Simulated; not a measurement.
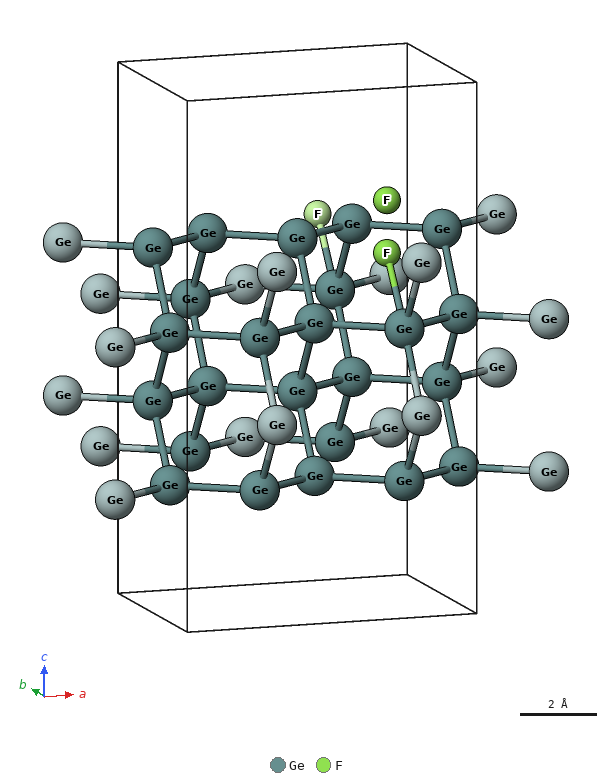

*The starting structure (ball-and-stick view of the cell of the calculation, with the vacuum cut short, seen slightly off an axis; neighbours outside the cell are drawn fainter). An atom can appear more than once, as a periodic image.*

Geometry relaxation, with input and output: Ge8F (part 1 of 5)

The run: geometry relaxation of Ge8F (slab, 18 atoms in the cell). Method and program: DFT PBE+D3(BJ), scalar-relativistic, plane waves, PAW, no spin polarisation.

The structure derives from an entry of the Crystallography Open Database. The input holds or restrains some coordinates. Forces given for the steps count only the free coordinates. It belongs to a series of runs on one base structure; here: 1 F2 a cell, upright, over a hollow Ge-Ge-Ge site.

Input
```yaml
crystal:
  lattice:
    - [8.0601468099, 0.0, 0.0]
    - [0.0, 5.6993844666, 0.0]
    - [0.0, 0.0, 25.4602101074]
  atoms:
    - { symbol: Ge, position: [0.25, 0.0, 0.3142157888] }
    - { symbol: Ge, position: [0.75, 0.0, 0.3142157888] }
    - { symbol: Ge, position: [0.5, 0.25, 0.3142157888] }
    - { symbol: Ge, position: [0.0, 0.25, 0.3142157888] }
    - { symbol: Ge, position: [0.5, 0.5, 0.3933603321] }
    - { symbol: Ge, position: [0.0, 0.5, 0.3933603321] }
    - { symbol: Ge, position: [0.75, 0.75, 0.3933603321] }
    - { symbol: Ge, position: [0.25, 0.75, 0.3933603321] }
    - { symbol: Ge, position: [0.75, -0.0021244953, 0.4752752507] }
    - { symbol: Ge, position: [0.25, -0.0021244953, 0.4752752507] }
    - { symbol: Ge, position: [0.0, 0.2521244953, 0.4752752507] }
    - { symbol: Ge, position: [0.5, 0.2521244953, 0.4752752507] }
    - { symbol: Ge, position: [0.0, 0.4985261271, 0.5549715647] }
    - { symbol: Ge, position: [0.5, 0.4985261271, 0.5549715647] }
    - { symbol: Ge, position: [0.25, 0.7514738729, 0.5549715647] }
    - { symbol: Ge, position: [0.75, 0.7514738729, 0.5549715647] }
    - { symbol: F, position: [0.75, 0.249508709, 0.5447595516] }
    - { symbol: F, position: [0.75, 0.249508709, 0.6003403969] }
basis:
  ecutwfc: 420
kpoints:
  mp_grid: { grid: [3, 4, 1] }
hamiltonian:
  xc: pbe
  dispersion: d3bj
scf:
  occupations: { method: gaussian, width: 0.1 }
output:
  forces: true
  eigenvalues: true
  write_density: true
  write_potential: true
  elf: true
  volumetric_format: npy
relax:
  adjacent_minimum: "off"
  f_tol: 0.04
  max_steps: 100
  constraints: [{ sites: [0, 1, 2, 3, 4, 5, 6, 7] }]
efield:
  axis: 3
  dipole_correction: true
  ramp_width: 0.04
```

Run as:
```bash
dft run input.yaml --threads 4 --pin off --max-ram 10240MiB --backend cpu --events-out ev --progress --plain --runs-dir out
```

The program's output
```
Engine: dft, aarch64-unknown-linux-gnu
Pseudopotentials: kind: paw
Pseudopotential: Ge, paw, valence charge 14, recommended cutoff 420 eV (normal), Ge.paw
Pseudopotential: F, paw, valence charge 7, recommended cutoff 420 eV (normal), F.paw
Functional definition: PBE
  parameter kappa = 0.804
  parameter beta = 0.06672455060314922
  exchange = pbe_x(kappa = kappa, mu = beta*pi^2/3)
  correlation = pbe_c(beta = beta)
Crystal: 18 atoms, lattice volume = 1169.588 Å³
Basis set: ecut = 420 eV, 22985 PW (Γ), exchange–correlation on 108×80×360 points (8 copies of the dense FFT grid, shifted against one another)
Bands: 143, of which v1, the nominal top of the filled ones, is band 119 counted from 1 (118 counted from 0)
Symmetry: 2 space group operations
Space group: Pm (ITA 6), of the structure as read, at distance tolerance 1.1e-4 Å
k-points: 6 of 12 (time reversal used)
Non-local potential: Ge, projectors of the file, l = 0: 2, l = 1: 2, l = 2: 3, l = 3: 1
Non-local potential: F, projectors of the file, l = 0: 2, l = 1: 2, l = 2: 1
PAW form: soft (Blöchl's): semilocal exchange-correlation on the pseudo side does not see the compensation charge
PAW one-centre angular grid: Ge, 590 points (default); XC on 64 Gauss nodes
PAW one-centre angular grid: F, 110 points (default); XC on 64 Gauss nodes
Initial density: superposition of atomic densities (neutral atoms: chi_scale 0, normalization atom), corrected by the library's trained network
Initial wavefunctions: pseudopotential atomic-orbital guess
Functional: x = pbe(κ = 0.804, μ = 0.2195149727645171), c = pbe(β = 0.06672455060314922)
SCF iter   1: F=—  HF=-70326.717423 eV  |F-HF|=—  |Δ(HF+E_count)|=         —  Δρ=4.69e-3  dr2=2.09e0  ethr=1.77e-3  p=-0.044 e·Å  D=-6.81e-3 V/Å  ΔV_dip=0.17 eV  dr2_dipole=7.01e-1  V_vac-E_F(+/−)=4.92/4.75 eV  ⟨swp⟩=5.8  Hψ=3062  notcnv=0  defer=36
efield: sawtooth ramp at fractional position 0.9373 (placed from the atoms, in the widest stretch of the axis that holds none; the zero of the levels goes with the place), width 0.0400; the density the first Hamiltonian is built on has a dipole p = -0.044 e·Å; the dipole correction subtracts the counter field D = -6.81e-3 V/Å, which shifts the + side's vacuum level by +0.17 eV against the − side's; the planar-averaged density in the ramp window peaks in size at 2.1e-5 e/Å³
preconditioner: auto → LDOS  [metal: Δε(μ)=0.063 eV  Ē_g=21.328 eV  σ=0.100 eV  W_gap=0.34  n_scr=178 (ndim 8)  ℏωp=16.7 eV  f_vac=0.627  D(μ)=11.50/eV (n_scr^D=42)  β→1.0]
SCF iter   2: F=—  HF=-70326.619248 eV  |F-HF|=—  |Δ(HF+E_count)|=   9.82e-2  Δρ=2.12e-3  dr2=4.00e-1  ethr=8.78e-4  p=-0.064 e·Å  D=-9.95e-3 V/Å  ΔV_dip=0.25 eV  dr2_dipole=1.41e-1  V_vac-E_F(+/−)=4.85/4.60 eV  ⟨swp⟩=2.0  Hψ=1035  notcnv=0  defer=89
SCF iter   3: F=—  HF=-70326.635567 eV  |F-HF|=—  |Δ(HF+E_count)|=   1.63e-2  Δρ=1.21e-3  dr2=4.40e-2  ethr=1.68e-4  p=-0.043 e·Å  D=-6.67e-3 V/Å  ΔV_dip=0.17 eV  dr2_dipole=1.08e-2  V_vac-E_F(+/−)=4.82/4.65 eV  ⟨swp⟩=2.0  Hψ=881  notcnv=0  defer=89
SCF iter   4: F=—  HF=-70326.641180 eV  |F-HF|=—  |Δ(HF+E_count)|=   5.61e-3  Δρ=8.12e-4  dr2=8.41e-3  ethr=1.85e-5  p=-0.042 e·Å  D=-6.46e-3 V/Å  ΔV_dip=0.16 eV  dr2_dipole=9.04e-4  V_vac-E_F(+/−)=4.80/4.63 eV  ⟨swp⟩=2.0  Hψ=875  notcnv=0  defer=89
SCF iter   5: F=—  HF=-70326.643773 eV  |F-HF|=—  |Δ(HF+E_count)|=   2.59e-3  Δρ=5.23e-4  dr2=2.22e-3  ethr=3.53e-6  p=-0.039 e·Å  D=-6.05e-3 V/Å  ΔV_dip=0.15 eV  dr2_dipole=8.11e-6  V_vac-E_F(+/−)=4.79/4.63 eV  ⟨swp⟩=1.5  Hψ=887  notcnv=0  defer=72
SCF iter   6: F=—  HF=-70326.646150 eV  |F-HF|=—  |Δ(HF+E_count)|=   2.38e-3  Δρ=3.93e-4  dr2=1.30e-3  ethr=9.35e-7  p=-0.038 e·Å  D=-5.85e-3 V/Å  ΔV_dip=0.15 eV  dr2_dipole=5.23e-5  V_vac-E_F(+/−)=4.78/4.63 eV  ⟨swp⟩=2.0  Hψ=991  notcnv=0  defer=72
SCF iter   7: F=—  HF=-70326.646950 eV  |F-HF|=—  |Δ(HF+E_count)|=   8.01e-4  Δρ=2.51e-4  dr2=5.12e-4  ethr=5.46e-7  p=-0.038 e·Å  D=-5.85e-3 V/Å  ΔV_dip=0.15 eV  dr2_dipole=1.03e-7  V_vac-E_F(+/−)=4.78/4.63 eV  ⟨swp⟩=2.0  Hψ=881  notcnv=0  defer=72
SCF iter   8: F=—  HF=-70326.647655 eV  |F-HF|=—  |Δ(HF+E_count)|=   7.05e-4  Δρ=1.13e-4  dr2=1.48e-4  ethr=2.15e-7  p=-0.038 e·Å  D=-5.89e-3 V/Å  ΔV_dip=0.15 eV  dr2_dipole=5.62e-6  V_vac-E_F(+/−)=4.79/4.64 eV  ⟨swp⟩=2.0  Hψ=1327  notcnv=0  defer=72
SCF iter   9: F=—  HF=-70326.647834 eV  |F-HF|=—  |Δ(HF+E_count)|=   1.78e-4  Δρ=5.16e-5  dr2=3.45e-5  ethr=6.23e-8  p=-0.039 e·Å  D=-6.02e-3 V/Å  ΔV_dip=0.15 eV  dr2_dipole=2.61e-6  V_vac-E_F(+/−)=4.79/4.64 eV  ⟨swp⟩=2.0  Hψ=973  notcnv=0  defer=72
SCF iter  10: F=-70326.647919 eV  HF=-70326.647907 eV  |F-HF|=1.24e-5  |Δ(HF+E_count)|=   7.31e-5  Δρ=1.40e-5  dr2=4.18e-6  ethr=1.45e-8  p=-0.039 e·Å  D=-6.08e-3 V/Å  ΔV_dip=0.15 eV  dr2_dipole=7.31e-7  V_vac-E_F(+/−)=4.79/4.63 eV  ⟨swp⟩=20.8  Hψ=8358  notcnv=0
SCF 1 converged in 10 iterations: F = -70326.647919 eV  dr2 = 4.18e-6
  greatest PAW one-centre occupation: 0.998 electrons in one spin orbital (limit 2), on the Ge atom at site 12 (counted from 0), in its partial waves of l = 2
relax step   1: F+E_penalty+E_count = -70326.64791913 eV  Δ(F+E_penalty+E_count) = +0.000e0 eV  max|allowed force component| = 1.009e1 eV/Å  Δτ_max = 0.0000 Å  (10 SCF iters, dr2 threshold 4.00e-5 eV, accepted)
Initial density: handed on by an earlier stage of this run
Initial wavefunctions: those handed on with the density
SCF iter   1: F=—  HF=-70329.433241 eV  |F-HF|=—  |Δ(HF+E_count)|=         —  Δρ=2.93e-2  dr2=1.32e1  ethr=3.10e-3  p=-0.039 e·Å  D=-6.08e-3 V/Å  ΔV_dip=0.15 eV  dr2_dipole=1.56e0  V_vac-E_F(+/−)=4.93/4.77 eV  ⟨swp⟩=3.3  Hψ=1963  notcnv=0  defer=90
efield: sawtooth ramp at fractional position 0.9373 (handed on by an earlier solve), width 0.0400; the density the first Hamiltonian is built on has a dipole p = -0.039 e·Å; the dipole correction subtracts the counter field D = -6.08e-3 V/Å, which shifts the + side's vacuum level by +0.15 eV against the − side's; the planar-averaged density in the ramp window peaks in size at 1.6e-5 e/Å³
preconditioner: auto → LDOS  [insulator: Δε(μ)=0.207 eV  Ē_g=21.383 eV  σ=0.100 eV  W_gap=0.80  n_scr=178 (ndim 8)  ℏωp=16.8 eV  f_vac=0.625  D(μ)=5.77/eV (n_scr^D=16)  ε∞_Penn≈1.6  β→1.0]
SCF iter   2: F=—  HF=-70346.052109 eV  |F-HF|=—  |Δ(HF+E_count)|=    1.66e1  Δρ=1.16e-1  dr2=3.16e2  ethr=3.10e-3  p=-0.420 e·Å  D=-6.50e-2 V/Å  ΔV_dip=1.66 eV  dr2_dipole=4.60e1  V_vac-E_F(+/−)=5.66/4.00 eV  ⟨swp⟩=4.2  Hψ=1616  notcnv=0  defer=80  recentre
SCF iter   3: F=—  HF=-70328.708579 eV  |F-HF|=—  |Δ(HF+E_count)|=    1.73e1  Δρ=2.10e-2  dr2=8.34e0  ethr=3.10e-3  p=-0.074 e·Å  D=-1.14e-2 V/Å  ΔV_dip=0.29 eV  dr2_dipole=9.67e-1  V_vac-E_F(+/−)=5.04/4.74 eV  ⟨swp⟩=3.5  Hψ=1907  notcnv=0  defer=96
SCF iter   4: F=—  HF=-70328.484579 eV  |F-HF|=—  |Δ(HF+E_count)|=   2.24e-1  Δρ=2.49e-2  dr2=6.29e0  ethr=3.10e-3  p=-0.145 e·Å  D=-2.24e-2 V/Å  ΔV_dip=0.57 eV  dr2_dipole=9.56e-1  V_vac-E_F(+/−)=5.10/4.53 eV  ⟨swp⟩=2.3  Hψ=1102  notcnv=0  defer=83
SCF iter   5: F=—  HF=-70328.232699 eV  |F-HF|=—  |Δ(HF+E_count)|=   2.52e-1  Δρ=1.46e-2  dr2=2.48e0  ethr=2.64e-3  p=-0.136 e·Å  D=-2.11e-2 V/Å  ΔV_dip=0.54 eV  dr2_dipole=3.56e-1  V_vac-E_F(+/−)=5.11/4.57 eV  ⟨swp⟩=1.8  Hψ=958  notcnv=0  defer=83
SCF iter   6: F=—  HF=-70328.215018 eV  |F-HF|=—  |Δ(HF+E_count)|=   1.77e-2  Δρ=1.26e-2  dr2=2.20e0  ethr=1.04e-3  p=-0.124 e·Å  D=-1.93e-2 V/Å  ΔV_dip=0.49 eV  dr2_dipole=2.69e-1  V_vac-E_F(+/−)=5.19/4.70 eV  ⟨swp⟩=2.0  Hψ=877  notcnv=0  defer=83
SCF iter   7: F=—  HF=-70328.153338 eV  |F-HF|=—  |Δ(HF+E_count)|=   6.17e-2  Δρ=4.95e-3  dr2=4.03e-1  ethr=9.25e-4  p=-0.138 e·Å  D=-2.14e-2 V/Å  ΔV_dip=0.54 eV  dr2_dipole=6.75e-2  V_vac-E_F(+/−)=5.21/4.67 eV  ⟨swp⟩=1.0  Hψ=990  notcnv=0  defer=83
SCF iter   8: F=—  HF=-70328.142662 eV  |F-HF|=—  |Δ(HF+E_count)|=   1.07e-2  Δρ=3.47e-4  dr2=1.73e-3  ethr=1.69e-4  p=-0.151 e·Å  D=-2.33e-2 V/Å  ΔV_dip=0.59 eV  dr2_dipole=3.47e-5  V_vac-E_F(+/−)=5.23/4.64 eV  ⟨swp⟩=1.0  Hψ=773  notcnv=0  defer=83
SCF iter   9: F=—  HF=-70328.142495 eV  |F-HF|=—  |Δ(HF+E_count)|=   1.67e-4  Δρ=2.94e-4  dr2=4.62e-4  ethr=7.27e-7  p=-0.153 e·Å  D=-2.37e-2 V/Å  ΔV_dip=0.60 eV  dr2_dipole=2.51e-5  V_vac-E_F(+/−)=5.24/4.64 eV  ⟨swp⟩=2.0  Hψ=992  notcnv=0  defer=83
SCF iter  10: F=-70328.142452 eV  HF=-70328.142511 eV  |F-HF|=5.81e-5  |Δ(HF+E_count)|=   1.55e-5  Δρ=5.82e-5  dr2=7.53e-5  ethr=4.20e-8  p=-0.155 e·Å  D=-2.39e-2 V/Å  ΔV_dip=0.61 eV  dr2_dipole=6.28e-6  V_vac-E_F(+/−)=5.25/4.64 eV  ⟨swp⟩=19.0  Hψ=8456  notcnv=0
SCF 2 converged in 10 iterations: F = -70328.142452 eV  dr2 = 7.53e-5
  greatest PAW one-centre occupation: 0.998 electrons in one spin orbital (limit 2), on the Ge atom at site 13 (counted from 0), in its partial waves of l = 2
relax step   2: F+E_penalty+E_count = -70328.14245246 eV  Δ(F+E_penalty+E_count) = -1.495e0 eV  max|allowed force component| = 6.863e0 eV/Å  Δτ_max = 0.1944 Å  (10 SCF iters, dr2 threshold 1.00e-4 eV, accepted)
[... from here on the SCF iterations and repeated set-up lines of each step are left out, up to the last step ...]
SCF 3 converged in 13 iterations: F = -70329.516767 eV  dr2 = 1.16e-5
relax step   3: F+E_penalty+E_count = -70329.51676736 eV  Δ(F+E_penalty+E_count) = -1.374e0 eV  max|allowed force component| = 3.195e0 eV/Å  Δτ_max = 0.1947 Å  (13 SCF iters, dr2 threshold 1.00e-4 eV, accepted)
SCF 4 converged in 10 iterations: F = -70330.229364 eV  dr2 = 2.46e-5
relax step   4: F+E_penalty+E_count = -70330.22936434 eV  Δ(F+E_penalty+E_count) = -7.126e-1 eV  max|allowed force component| = 9.597e-1 eV/Å  Δτ_max = 0.1948 Å  (10 SCF iters, dr2 threshold 1.00e-4 eV, accepted)
SCF 5 converged in 5 iterations: F = -70330.464462 eV  dr2 = 5.34e-6
relax step   5: F+E_penalty+E_count = -70330.46446201 eV  Δ(F+E_penalty+E_count) = -2.351e-1 eV  max|allowed force component| = 6.364e-1 eV/Å  Δτ_max = 0.1948 Å  (5 SCF iters, dr2 threshold 8.31e-5 eV, accepted)
SCF 6 converged in 5 iterations: F = -70330.689075 eV  dr2 = 7.03e-6
relax step   6: F+E_penalty+E_count = -70330.68907478 eV  Δ(F+E_penalty+E_count) = -2.246e-1 eV  max|allowed force component| = 7.525e-1 eV/Å  Δτ_max = 0.1956 Å  (5 SCF iters, dr2 threshold 3.65e-5 eV, accepted)
SCF 7 converged in 5 iterations: F = -70330.934354 eV  dr2 = 6.70e-6
relax step   7: F+E_penalty+E_count = -70330.93435442 eV  Δ(F+E_penalty+E_count) = -2.453e-1 eV  max|allowed force component| = 7.650e-1 eV/Å  Δτ_max = 0.1953 Å  (5 SCF iters, dr2 threshold 1.00e-4 eV, accepted)
SCF 8 converged in 5 iterations: F = -70331.231897 eV  dr2 = 9.30e-6
relax step   8: F+E_penalty+E_count = -70331.23189669 eV  Δ(F+E_penalty+E_count) = -2.975e-1 eV  max|allowed force component| = 7.602e-1 eV/Å  Δτ_max = 0.1949 Å  (5 SCF iters, dr2 threshold 1.00e-4 eV, accepted)
SCF 9 converged in 5 iterations: F = -70331.537469 eV  dr2 = 8.42e-6
relax step   9: F+E_penalty+E_count = -70331.53746901 eV  Δ(F+E_penalty+E_count) = -3.056e-1 eV  max|allowed force component| = 7.030e-1 eV/Å  Δτ_max = 0.1950 Å  (5 SCF iters, dr2 threshold 1.00e-4 eV, accepted)
SCF 10 converged in 5 iterations: F = -70331.865988 eV  dr2 = 7.32e-6
relax step  10: F+E_penalty+E_count = -70331.86598844 eV  Δ(F+E_penalty+E_count) = -3.285e-1 eV  max|allowed force component| = 7.059e-1 eV/Å  Δτ_max = 0.2000 Å  (5 SCF iters, dr2 threshold 1.00e-4 eV, accepted)
SCF 11 converged in 5 iterations: F = -70332.158765 eV  dr2 = 5.07e-6
relax step  11: F+E_penalty+E_count = -70332.15876474 eV  Δ(F+E_penalty+E_count) = -2.928e-1 eV  max|allowed force component| = 8.063e-1 eV/Å  Δτ_max = 0.1951 Å  (5 SCF iters, dr2 threshold 1.00e-4 eV, accepted)
SCF 12 converged in 5 iterations: F = -70332.441505 eV  dr2 = 7.06e-6
relax step  12: F+E_penalty+E_count = -70332.44150478 eV  Δ(F+E_penalty+E_count) = -2.827e-1 eV  max|allowed force component| = 9.402e-1 eV/Å  Δτ_max = 0.1951 Å  (5 SCF iters, dr2 threshold 1.00e-4 eV, accepted)
SCF 13 converged in 5 iterations: F = -70332.739659 eV  dr2 = 1.81e-5
relax step  13: F+E_penalty+E_count = -70332.73965941 eV  Δ(F+E_penalty+E_count) = -2.982e-1 eV  max|allowed force component| = 1.004e0 eV/Å  Δτ_max = 0.1950 Å  (5 SCF iters, dr2 threshold 1.00e-4 eV, accepted)
SCF 14 converged in 5 iterations: F = -70333.059414 eV  dr2 = 3.81e-5
relax step  14: F+E_penalty+E_count = -70333.05941399 eV  Δ(F+E_penalty+E_count) = -3.198e-1 eV  max|allowed force component| = 8.909e-1 eV/Å  Δτ_max = 0.1949 Å  (5 SCF iters, dr2 threshold 1.00e-4 eV, accepted)
SCF 15 converged in 6 iterations: F = -70333.412290 eV  dr2 = 4.48e-5
relax step  15: F+E_penalty+E_count = -70333.41229023 eV  Δ(F+E_penalty+E_count) = -3.529e-1 eV  max|allowed force component| = 6.041e-1 eV/Å  Δτ_max = 0.1950 Å  (6 SCF iters, dr2 threshold 1.00e-4 eV, accepted)
SCF 16 converged in 6 iterations: F = -70333.716370 eV  dr2 = 6.45e-5
relax step  16: F+E_penalty+E_count = -70333.71637016 eV  Δ(F+E_penalty+E_count) = -3.041e-1 eV  max|allowed force component| = 4.324e-1 eV/Å  Δτ_max = 0.1977 Å  (6 SCF iters, dr2 threshold 1.00e-4 eV, accepted)
SCF 17 converged in 5 iterations: F = -70333.919710 eV  dr2 = 5.25e-5
relax step  17: F+E_penalty+E_count = -70333.91970973 eV  Δ(F+E_penalty+E_count) = -2.033e-1 eV  max|allowed force component| = 2.990e-1 eV/Å  Δτ_max = 0.1957 Å  (5 SCF iters, dr2 threshold 8.60e-5 eV, accepted)
SCF 18 converged in 5 iterations: F = -70334.073821 eV  dr2 = 4.13e-5
relax step  18: F+E_penalty+E_count = -70334.07382109 eV  Δ(F+E_penalty+E_count) = -1.541e-1 eV  max|allowed force component| = 2.570e-1 eV/Å  Δτ_max = 0.1912 Å  (5 SCF iters, dr2 threshold 4.27e-5 eV, accepted)
SCF 19 converged in 6 iterations: F = -70334.171940 eV  dr2 = 8.14e-6
relax step  19: F+E_penalty+E_count = -70334.17194015 eV  Δ(F+E_penalty+E_count) = -9.812e-2 eV  max|allowed force component| = 2.624e-1 eV/Å  Δτ_max = 0.2000 Å  (6 SCF iters, dr2 threshold 3.16e-5 eV, accepted)
SCF 20 converged in 5 iterations: F = -70334.228059 eV  dr2 = 4.93e-5
relax step  20: F+E_penalty+E_count = -70334.22805890 eV  Δ(F+E_penalty+E_count) = -5.612e-2 eV  max|allowed force component| = 6.267e-1 eV/Å  Δτ_max = 0.1930 Å  (5 SCF iters, dr2 threshold 5.08e-5 eV, accepted)
SCF 21 converged in 5 iterations: F = -70334.270504 eV  dr2 = 8.67e-5
relax step  21: F+E_penalty+E_count = -70334.27050402 eV  Δ(F+E_penalty+E_count) = -4.245e-2 eV  max|allowed force component| = 1.323e-1 eV/Å  Δτ_max = 0.1939 Å  (5 SCF iters, dr2 threshold 1.00e-4 eV, accepted)
SCF 22 converged in 10 iterations: F = -70334.295941 eV  dr2 = 2.68e-8
relax step  22: F+E_penalty+E_count = -70334.29594100 eV  Δ(F+E_penalty+E_count) = -2.544e-2 eV  max|allowed force component| = 1.852e-1 eV/Å  Δτ_max = 0.2000 Å  (10 SCF iters, accepted)
SCF 23 converged in 8 iterations: F = -70334.310189 eV  dr2 = 1.85e-6
relax step  23: F+E_penalty+E_count = -70334.31018903 eV  Δ(F+E_penalty+E_count) = -1.425e-2 eV  max|allowed force component| = 9.786e-2 eV/Å  Δτ_max = 0.1916 Å  (8 SCF iters, dr2 threshold 2.14e-6 eV, accepted)
SCF 24 converged in 7 iterations: F = -70334.313452 eV  dr2 = 9.88e-7
relax step  24: F+E_penalty+E_count = -70334.31345248 eV  Δ(F+E_penalty+E_count) = -3.263e-3 eV  max|allowed force component| = 1.015e-1 eV/Å  Δτ_max = 0.1609 Å  (7 SCF iters, dr2 threshold 2.67e-6 eV, accepted)
SCF 25 converged in 6 iterations: F = -70334.316897 eV  dr2 = 2.01e-6
relax step  25: F+E_penalty+E_count = -70334.31689730 eV  Δ(F+E_penalty+E_count) = -3.445e-3 eV  max|allowed force component| = 4.289e-2 eV/Å  Δτ_max = 0.0503 Å  (6 SCF iters, dr2 threshold 2.88e-6 eV, accepted)
```

Cost: the PBE+D3(BJ) relaxation behind this (18 atoms in its input) took 13 min of wall time on 4 threads of Arm Neoverse V2, with a peak memory of 3.5 GiB. The host was shared with other jobs. The program was a development build.
